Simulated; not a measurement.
# Formation energy of F_i in RbAsF₆

An F interstitial, placed in a void with 5 neighbours (F_i) in RbAsF₆ (R3̄), in a supercell of 64 atoms, by PBEsol. Formation energies are given with chemical potentials of the pure elements. For F this is the F-rich limit, where the defect costs the least; other conditions shift all charge states alike. The solid line is the lowest formation energy, dotted lines continue each charge state, and the slope is the charge.

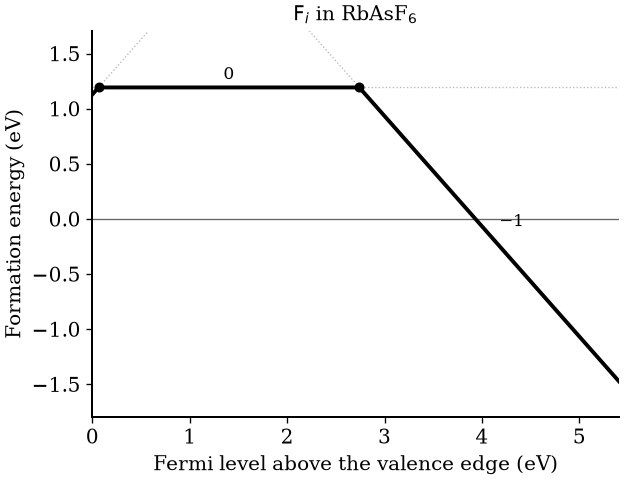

From the valence edge to the conduction edge the lowest charge state goes +1 → 0 → −1. The transition levels are ε(+1/0) = 0.06 eV and ε(0/−1) = 2.74 eV above the valence edge. ε(+1/0) lies so close to a band edge that a cell of 64 atoms can't tell it from a shallow level. The formation energy is negative above about 3.9 eV; the crystal would take up the defect until the Fermi level leaves that range.

| charge state | formation energy at the valence edge (eV) | at the conduction edge (eV) |
| --- | --- | --- |
| +1 | 1.13 | 6.54 |
| 0 | 1.19 | 1.19 |
| −1 | 3.93 | −1.47 |

Charge states from +1 to −1 were run. Only this site was run; in some charge states another one may be lower. Charged states carry corrections for the periodic images and the potential's zero, of up to 0.55 eV. PBEsol gives a gap of 5.41 eV, probably less than the measured one, and it can misplace deep levels by an eV or more. Whether RbAsF₆ takes this structure at room conditions isn't tested here.

Unless a measurement is named, the values are calculated.

Wall times in the study that this comes from, which may hold more runs than are used here, all on 4 threads of Arm Neoverse N1, shared host:

| run | level | formula | atoms | charge | k-mesh | cutoff | runs | wall time |
| --- | --- | --- | --- | --- | --- | --- | --- | --- |
| relaxation of atoms | PBEsol | Rb8As8F49 | 65 | -1 | 1×1×1 | 420 eV | 1 | 7.3 min |
| relaxation of atoms | PBEsol, spin-polarised | Rb8As8F49 | 65 | 0 | 1×1×1 | 420 eV | 1 | 20 min |
| relaxation of atoms | PBEsol | Rb8As8F49 | 65 | +1 | 1×1×1 | 420 eV | 1 | 8.2 min |
| relaxation of atoms | PBEsol, spin-polarised | Rb8As8F49 | 65 | +1 | 1×1×1 | 420 eV | 1 | 33 min |
| relaxation of atoms and bands | PBEsol | RbAsF6 | 8 | 0 | 2×2×2 | 420 eV | 1 | 7.2 s |
| SCF, from a saved state | PBEsol | Rb8As8F49 | 65 | -1 | 2×2×2 | 420 eV | 1 | 3.4 min |
| SCF, from a saved state | PBEsol, spin-polarised | Rb8As8F49 | 65 | 0 | 2×2×2 | 420 eV | 3 | 8.1 to 10 min each |
| SCF and fields at the nuclei, from a saved state | PBEsol, spin-polarised | Rb8As8F49 | 65 | 0 | 2×2×2 | 420 eV | 1 | 6 min |
| SCF, from a saved state | PBEsol | Rb8As8F49 | 65 | +1 | 2×2×2 | 420 eV | 1 | 2.8 min |
| SCF and fields at the nuclei, from a saved state | PBEsol, spin-polarised | Rb8As8F49 | 65 | +1 | 2×2×2 | 420 eV | 1 | 6.5 min |
| SCF and bands | PBEsol | RbAsF6 | 8 | 0 | 4×4×4 | 420 eV | 1 | 7.8 s |
| place-levels (post-processing) | PBEsol | Rb8As8F49 | 65 | 0 | – | – | 1 | 0.76 s |

Each time is that of one step. Some steps read the files of earlier runs, which need not all be listed here.
